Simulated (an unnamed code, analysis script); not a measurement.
# Energy of Fe₂B against its magnetic moment

Fe₂B in the tetragonal space group I4/mcm, a = 5.099 Å and c = 4.240 Å. The total spin moment was held at a series of values (the cell holds 6 atoms), computed with PBE in the unnamed code (a plane-wave cutoff of 420 eV and 12 × 12 × 12 k-points). The second plot shows the slope dE/dM, which is the magnetic field needed to hold each moment (1 meV/μB is 17.3 T). Energies count from the state without a moment.

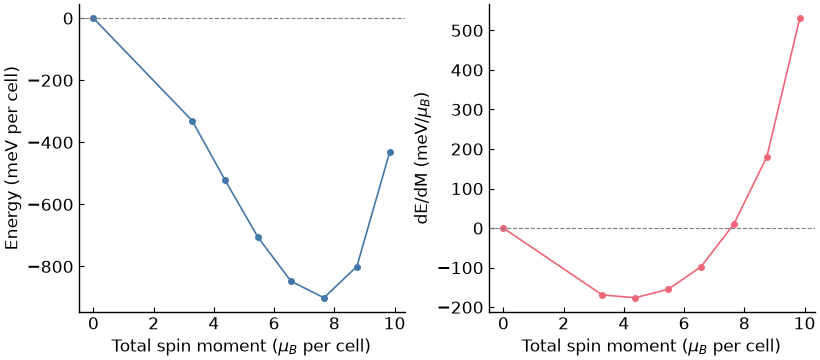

The curve falls from the start: without spin the crystal is unstable towards a moment, as by Stoner's criterion. A run with a free moment settles at 7.57 μB per cell, where the slope vanishes. The lowest point of the curve is 901 meV below the state without spin. Holding 9.84 μB would take about 9200 T, far more than any laboratory magnet gives. The real crystal is a ferromagnet.

Wall times in the study that this comes from, which may hold more runs than are used here (unnamed code, Fe2B, 6 atoms, k-mesh 12×12×12, cutoff 420 eV), on shared hosts:

| run | level | hardware | runs | wall time |
| --- | --- | --- | --- | --- |
| SCF, from a saved state | PBE, spin-polarised | 4 threads of Arm Neoverse V2 | 1 | 8.6 s |
| SCF | PBE | 1 thread of Arm Neoverse V2 | 2 | 12 to 13 s each |
| SCF (stopped at its time limit) | PBE, spin-polarised | 1 thread of Arm Neoverse V2 | 2 | 5.5 min each |
| SCF | PBE, spin-polarised | 1 thread of Arm Neoverse V2 | 11 | 55 s to 4.1 min each |

Each time is that of one step. Some steps read the files of earlier runs, which need not all be listed here.
